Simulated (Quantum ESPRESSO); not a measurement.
**Phonon transport in TePb (Fm-3m) with pw.x and phono3py**

How well does the lattice of TePb conduct heat, and how do the transport settings change the answer?

What experiment has found for this phase:
- thermal conductivity 2.4 W/m/K near room temperature (given in “Ultralow thermal conductivity from transverse acoustic phonon suppression in distorted crystalline \alpha-MgAgSb”, 2020, arxiv:2001.07070)
- thermal conductivity 2.4 W/m/K near room temperature (given in “Ultralow thermal conductivity from transverse acoustic phonon suppression in distorted crystalline α-MgAgSb”, 2020, pmc:7029039)

Method: DFT LDA, scalar-relativistic, plane waves, GBRV ultrasoft pseudopotentials, in Quantum ESPRESSO 7.5.

**Measured values to reproduce.**

For PbTe, rocksalt (melt-grown single-crystal fragment, about 42 um across, 125 K), “Correlated local dipoles in PbTe” (2017, arxiv:1709.02863) gives, by single-crystal x-ray diffraction: lattice constant a (cubic lattice constant a at 125 K) 6.4397 ± 0.0001 Å.

For PbTe, rock salt (bulk crystal, 300 K), “Lattice Properties of PbX (X = S, Se, Te): Experimental Studies and ab initio Calculations Including Spin-Orbit Effects” (2008, arxiv:0808.3152) quotes earlier work: infrared mode (TO at Gamma) 32 cm⁻¹ [soft, strongly temperature-dependent mode (18 cm-1 at 5 K); room-temperature value not …].

## Step 1: The starting structure

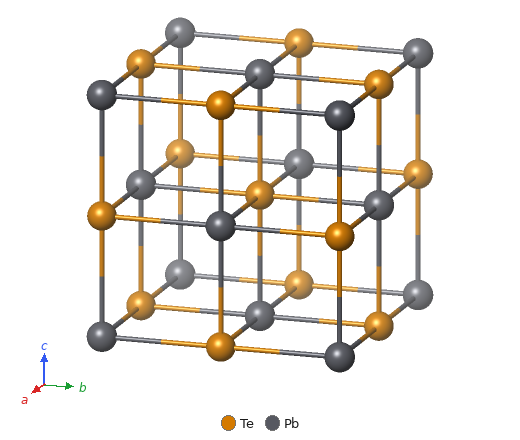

The starting structure, seen slightly off an axis (tellurium orange, lead dark grey). This picture shows the conventional cell, with its axes. Some periodic images of atoms are drawn too.

## Step 2: A first coarse run

Before spending time, one coarse run tells the gap and the pressure of the starting cell.

The input, probe.in:

```
 &control
    calculation='scf',
    prefix='x',
    outdir='./tmp',
    pseudo_dir='./pseudo',
    tprnfor=.true.,
    tstress=.true.,
    verbosity='high',
 /
 &system
    ibrav=0,
    nat=2,
    ntyp=2,
    ecutwfc=40.0,
    ecutrho=240.0,
    occupations='smearing',
    smearing='gaussian',
    degauss=0.01,
 /
 &electrons
    conv_thr=1.0d-07,
    mixing_beta=0.7,
    electron_maxstep=100,
 /
ATOMIC_SPECIES
 Te    127.6000  Te.upf
 Pb    207.2000  Pb.upf
CELL_PARAMETERS angstrom
     0.000000000    3.231000000    3.231000000
     3.231000000    0.000000000    3.231000000
     3.231000000    3.231000000    0.000000000
ATOMIC_POSITIONS crystal
 Te     0.500000000   0.500000000   0.500000000
 Pb     0.000000000   0.000000000   0.000000000
K_POINTS automatic
 6 6 6 0 0 0
```

Command:

```bash
$ OMP_NUM_THREADS=1 mpirun -n 16 pw.x -nk 16 -in probe.in > probe.out
```

Log:

```text
Program PWSCF v.7.5

     This program is part of the open-source Quantum ESPRESSO suite
     for quantum simulation of materials; please cite
         "P. Giannozzi et al., J. Phys.:Condens. Matter 21 395502 (2009);
         "P. Giannozzi et al., J. Phys.:Condens. Matter 29 465901 (2017);
         "P. Giannozzi et al., J. Chem. Phys. 152 154105 (2020);
     in publications or presentations arising from this work. More details at

     Message from routine setup:
     using ibrav=0 with symmetry is DISCOURAGED, use correct ibrav instead

     G-vector sticks info
     --------------------
     sticks:   dense  smooth     PW     G-vecs:    dense   smooth      PW
     Sum        1237     823    253                28571    15593    2637

     Using Slab Decomposition

     bravais-lattice index     =            0
     lattice parameter (alat)  =       8.6348  a.u.
     unit-cell volume          =     455.2369 (a.u.)^3
     number of atoms/cell      =            2
     number of atomic types    =            2
     number of electrons       =        20.00
     number of Kohn-Sham states=           14
     kinetic-energy cutoff     =      40.0000  Ry
     charge density cutoff     =     240.0000  Ry
     scf convergence threshold =      1.0E-07
     mixing beta               =       0.7000
     number of iterations used =            8  plain     mixing
     Exchange-correlation= SLA  PZ   NOGX NOGC
                           (   1   1   0   0   0   0   0)

     celldm(1)=   8.634771  celldm(2)=   0.000000  celldm(3)=   0.000000
     celldm(4)=   0.000000  celldm(5)=   0.000000  celldm(6)=   0.000000

     crystal axes: (cart. coord. in units of alat)
               a(1) = (   0.000000   0.707107   0.707107 )
               a(2) = (   0.707107   0.000000   0.707107 )
               a(3) = (   0.707107   0.707107   0.000000 )

     reciprocal axes: (cart. coord. in units 2 pi/alat)
               b(1) = ( -0.707107  0.707107  0.707107 )
               b(2) = (  0.707107 -0.707107  0.707107 )
               b(3) = (  0.707107  0.707107 -0.707107 )

     PseudoPot. # 1 for Te read from file:
     ./pseudo/Te.upf
     Pseudo is Ultrasoft + core correction, Zval =  6.0
     Using radial grid of  891 points,  5 beta functions with:
                l(1) =   0
                l(2) =   0
                l(3) =   1
                l(4) =   1
                l(5) =   2
     Q(r) pseudized with  6 coefficients,  rinner =    1.800   1.800   1.800
                                                       1.800   1.800

     PseudoPot. # 2 for Pb read from file:
     ./pseudo/Pb.upf
     Pseudo is Ultrasoft + core correction, Zval = 14.0
     Using radial grid of  899 points,  6 beta functions with:
                l(1) =   0
                l(2) =   0
                l(3) =   1
                l(4) =   1
                l(5) =   2
                l(6) =   2
     Q(r) pseudized with  6 coefficients,  rinner =    1.000   1.000   1.000
                                                       1.000   1.000

     atomic species   valence    mass     pseudopotential
     Te                6.00   127.60000     Te( 1.00)
     Pb               14.00   207.20000     Pb( 1.00)

     48 Sym. Ops., with inversion, found

                                    s                        frac. trans.

      isym =  1     identity

 cryst.   s( 1) = (     1          0          0      )
                  (     0          1          0      )
                  (     0          0          1      )

 cart.    s( 1) = (  1.0000000 -0.0000000  0.0000000 )
                  ( -0.0000000  1.0000000  0.0000000 )
                  ( -0.0000000  0.0000000  1.0000000 )

      isym =  2     180 deg rotation - cart. axis [0,0,1]

 cryst.   s( 2) = (     0          1         -1      )
                  (     1          0         -1      )
                  (     0          0         -1      )

 cart.    s( 2) = ( -1.0000000  0.0000000  0.0000000 )
                  (  0.0000000 -1.0000000  0.0000000 )
                  (  0.0000000 -0.0000000  1.0000000 )

      isym =  3     180 deg rotation - cart. axis [0,1,0]

 cryst.   s( 3) = (     0         -1          1      )
                  (     0         -1          0      )
                  (     1         -1          0      )

 cart.    s( 3) = ( -1.0000000 -0.0000000 -0.0000000 )
                  (  0.0000000  1.0000000 -0.0000000 )
                  (  0.0000000  0.0000000 -1.0000000 )

      isym =  4     180 deg rotation - cart. axis [1,0,0]

 cryst.   s( 4) = (    -1          0          0      )
                  (    -1          0          1      )
                  (    -1          1          0      )

 cart.    s( 4) = (  1.0000000  0.0000000 -0.0000000 )
                  ( -0.0000000 -1.0000000 -0.0000000 )
                  ( -0.0000000 -0.0000000 -1.0000000 )

      isym =  5     180 deg rotation - cart. axis [1,1,0]

 cryst.   s( 5) = (    -1          0          1      )
[...]
cart.    s( 5) = ( -0.0000000  1.0000000 -0.0000000 )
[...]
isym =  6     180 deg rotation - cart. axis [1,-1,0]

 cryst.   s( 6) = (     0         -1          0      )
[...]
cart.    s( 6) = (  0.0000000 -1.0000000 -0.0000000 )
[...]
isym =  7      90 deg rotation - cart. axis [0,0,-1]

 cryst.   s( 7) = (     0          1          0      )
[...]
cart.    s( 7) = (  0.0000000  1.0000000  0.0000000 )
[...]
isym =  8      90 deg rotation - cart. axis [0,0,1]

 cryst.   s( 8) = (     1          0         -1      )
[...]
cart.    s( 8) = ( -0.0000000 -1.0000000  0.0000000 )
[...]
isym =  9     180 deg rotation - cart. axis [1,0,1]

 cryst.   s( 9) = (    -1          1          0      )
[...]
cart.    s( 9) = (  0.0000000  0.0000000  1.0000000 )
[...]
isym = 10     180 deg rotation - cart. axis [-1,0,1]

 cryst.   s(10) = (     0          0         -1      )
[...]
cart.    s(10) = ( -0.0000000  0.0000000 -1.0000000 )
[...]
isym = 11      90 deg rotation - cart. axis [0,1,0]

 cryst.   s(11) = (     0          0          1      )
[...]
cart.    s(11) = ( -0.0000000 -0.0000000  1.0000000 )
[...]
isym = 12      90 deg rotation - cart. axis [0,-1,0]

 cryst.   s(12) = (     1         -1          0      )
[...]
cart.    s(12) = (  0.0000000 -0.0000000 -1.0000000 )
[...]
5.3571   6.7862   8.7918  11.2887  11.2887  11.7410

     occupation numbers
     1.0000   1.0000   1.0000   1.0000   1.0000   1.0000   1.0000   1.0000
     1.0000   1.0000   0.0000   0.0000   0.0000   0.0000

          k = 0.3536 0.1179-0.1179 (  1955 PWs)   bands (ev):

    -9.5201  -9.4980  -9.4867  -9.4728  -9.4701  -4.1424  -0.2644   5.1937
     5.2581   5.9097   9.2635  10.5077  10.6429  11.9848

     occupation numbers
     1.0000   1.0000   1.0000   1.0000   1.0000   1.0000   1.0000   1.0000
     1.0000   1.0000   0.0000   0.0000   0.0000   0.0000

          k =-0.2357-0.4714 0.4714 (  1942 PWs)   bands (ev):

    -9.5233  -9.5051  -9.4814  -9.4703  -9.4654  -3.4895  -1.2742   4.7869
     5.4802   5.8205   9.2339   9.5096  10.3181  13.4395

     occupation numbers
     1.0000   1.0000   1.0000   1.0000   1.0000   1.0000   1.0000   1.0000
     1.0000   1.0000   0.0000   0.0000   0.0000   0.0000

          k =-0.1179-0.3536 0.3536 (  1943 PWs)   bands (ev):

    -9.5159  -9.5088  -9.4797  -9.4707  -9.4700  -3.6733  -1.0696   4.4510
     6.1067   6.5533   8.4980   8.6889  11.0062  13.9823

     occupation numbers
     1.0000   1.0000   1.0000   1.0000   1.0000   1.0000   1.0000   1.0000
     1.0000   1.0000   0.0000   0.0000   0.0000   0.0000

          k = 0.0000-0.2357 0.2357 (  1943 PWs)   bands (ev):

[...]
occupation numbers
[...]
k = 0.4714 0.0000-0.0000 (  1948 PWs)   bands (ev):

[...]
occupation numbers
[...]
k =-0.1179-0.5893 0.5893 (  1941 PWs)   bands (ev):

[...]
occupation numbers
[...]
k =-0.0000-0.4714 0.4714 (  1935 PWs)   bands (ev):

[...]
occupation numbers
[...]
k =-0.7071 0.0000 0.0000 (  1964 PWs)   bands (ev):

    -9.5619  -9.4953  -9.4868  -9.4582  -9.4582  -3.2872  -0.3031   2.6175
[...]
occupation numbers
     1.0000   1.0000   1.0000   1.0000   1.0000   1.0000   1.0000   1.0000
[...]
k =-0.2357-0.4714 0.7071 (  1938 PWs)   bands (ev):

    -9.5315  -9.4993  -9.4848  -9.4692  -9.4655  -3.6160  -0.7740   4.0988
[...]
occupation numbers
     1.0000   1.0000   1.0000   1.0000   1.0000   1.0000   1.0000   1.0000
     1.0000   1.0000   0.0000   0.0000   0.0000   0.0000

          k =-0.1179-0.3536 0.5893 (  1944 PWs)   bands (ev):

    -9.5351  -9.5018  -9.4776  -9.4751  -9.4617  -3.2382  -1.1468   3.8000
     3.9072   6.7172   8.5181  11.5781  11.8849  13.7362

     occupation numbers
     1.0000   1.0000   1.0000   1.0000   1.0000   1.0000   1.0000   1.0000
     1.0000   1.0000   0.0000   0.0000   0.0000   0.0000

          k =-0.7071 0.2357 0.0000 (  1940 PWs)   bands (ev):

    -9.5487  -9.4951  -9.4864  -9.4678  -9.4582  -3.1732  -0.8179   2.9529
     3.7785   5.8605   9.8521  11.3977  13.0227  13.1330

     occupation numbers
     1.0000   1.0000   1.0000   1.0000   1.0000   1.0000   1.0000   1.0000
     1.0000   1.0000   0.0000   0.0000   0.0000   0.0000

     the Fermi energy is     7.4217 ev

!    total energy              =    -190.62287039 Ry
     estimated scf accuracy    <          4.1E-09 Ry
     smearing contrib. (-TS)   =      -0.00000110 Ry
     internal energy E=F+TS    =    -190.62286929 Ry

     The total energy is F=E-TS. E is the sum of the following terms:
     one-electron contribution =     -46.12753178 Ry
     hartree contribution      =      35.11659168 Ry
     xc contribution           =     -77.51371908 Ry
     ewald contribution        =    -102.09821012 Ry

     convergence has been achieved in   7 iterations

     negative rho (up, down):  1.612E-02 0.000E+00

     Forces acting on atoms (cartesian axes, Ry/au):

     atom    1 type  1   force =     0.00000000    0.00000000   -0.00000000
     atom    2 type  2   force =    -0.00000000   -0.00000000    0.00000000
     The non-local contrib.  to forces
     atom    1 type  1   force =     0.00000000    0.00000000   -0.00000000
     atom    2 type  2   force =     0.00000000    0.00000000    0.00000000
     The ionic contribution  to forces
     atom    1 type  1   force =    -0.00000000    0.00000000   -0.00000000
     atom    2 type  2   force =    -0.00000000   -0.00000000   -0.00000000
     The local contribution  to forces
     atom    1 type  1   force =     0.00000000    0.00000000    0.00000000
     atom    2 type  2   force =     0.00000000    0.00000000    0.00000000
     The core correction contribution to forces
     atom    1 type  1   force =     0.00000000   -0.00000000    0.00000000
     atom    2 type  2   force =     0.00000000    0.00000000    0.00000000
     The Hubbard contrib.    to forces
     atom    1 type  1   force =     0.00000000    0.00000000    0.00000000
     atom    2 type  2   force =     0.00000000    0.00000000    0.00000000
     The SCF correction term to forces
     atom    1 type  1   force =    -0.00000000    0.00000000    0.00000000
     atom    2 type  2   force =    -0.00000000    0.00000000    0.00000000

     Total force =     0.000000     Total SCF correction =     0.000000

     Computing stress (Cartesian axis) and pressure

     negative rho (up, down):  1.612E-02 0.000E+00
          total   stress  (Ry/bohr**3)                   (kbar)     P=      -18.35
  -0.00012475  -0.00000000  -0.00000000          -18.35       -0.00       -0.00
  -0.00000000  -0.00012475  -0.00000000           -0.00      -18.35       -0.00
  -0.00000000  -0.00000000  -0.00012475           -0.00       -0.00      -18.35

     kinetic stress (kbar)   6584.36     -0.00     -0.00
                                0.00   6584.36      0.00
                               -0.00      0.00   6584.36

     local   stress (kbar)   3729.74     -0.00     -0.00
                               -0.00   3729.74      0.00
                               -0.00      0.00   3729.74

     nonloc. stress (kbar)    424.74      0.00      0.00
                                0.00    424.74      0.00
                                0.00     -0.00    424.74

     hartree stress (kbar)   3782.52      0.00      0.00
                                0.00   3782.52     -0.00
                                0.00     -0.00   3782.52

     exc-cor stress (kbar)  15530.02      0.00      0.00
                                0.00  15530.02      0.00
                                0.00      0.00  15530.02

     corecor stress (kbar) -19072.40     -0.00     -0.00
                               -0.00 -19072.40     -0.00
                               -0.00     -0.00 -19072.40

     ewald   stress (kbar) -10997.33      0.00      0.00
                                0.00 -10997.33      0.00
                                0.00      0.00 -10997.33

     hubbard stress (kbar)      0.00      0.00      0.00
                                0.00      0.00      0.00
                                0.00      0.00      0.00

     DFT-D   stress (kbar)      0.00      0.00      0.00
[...]
XDM     stress (kbar)      0.00      0.00      0.00
[...]
dft-nl  stress (kbar)      0.00      0.00      0.00
                                0.00      0.00      0.00
                                0.00      0.00      0.00

     TS-vdW  stress (kbar)      0.00      0.00      0.00
                                0.00      0.00      0.00
                                0.00      0.00      0.00

     MDB     stress (kbar)      0.00      0.00      0.00
                                0.00      0.00      0.00
                                0.00      0.00      0.00

     3D-RISM stress (kbar)      0.00      0.00      0.00
                                0.00      0.00      0.00
                                0.00      0.00      0.00

     Writing all to output data dir ./tmp/x.save/ :
     XML data file, charge density, pseudopotentials, collected wavefunctions

   JOB DONE.
```

The job ended after 1.7 s (16 MPI ranks of Arm Neoverse V2, shared host).

This step gave:

```
volume per atom   : 33.73 Å³
pressure          : -1.835 GPa
gap on the k-mesh : 0.6235 eV
```

The start is under -1.8 GPa at this level and looks like an insulator or semiconductor on this mesh.

(Continued in part 2 of 5.)

[Logs are printed without paths, hosts, clocks, repeated set-up lines and the standing remarks that a program may print on its own settings, such as how far it seeks lower states.]

[Hosts, paths, dates, database ids (printed as entryN), source tags and the programs' standing remarks are cut or masked in the printed files.]

[A step with changed settings may run another functional than the one named; its input shows which.]

[Of the runs on displaced cells, only some may be shown.]
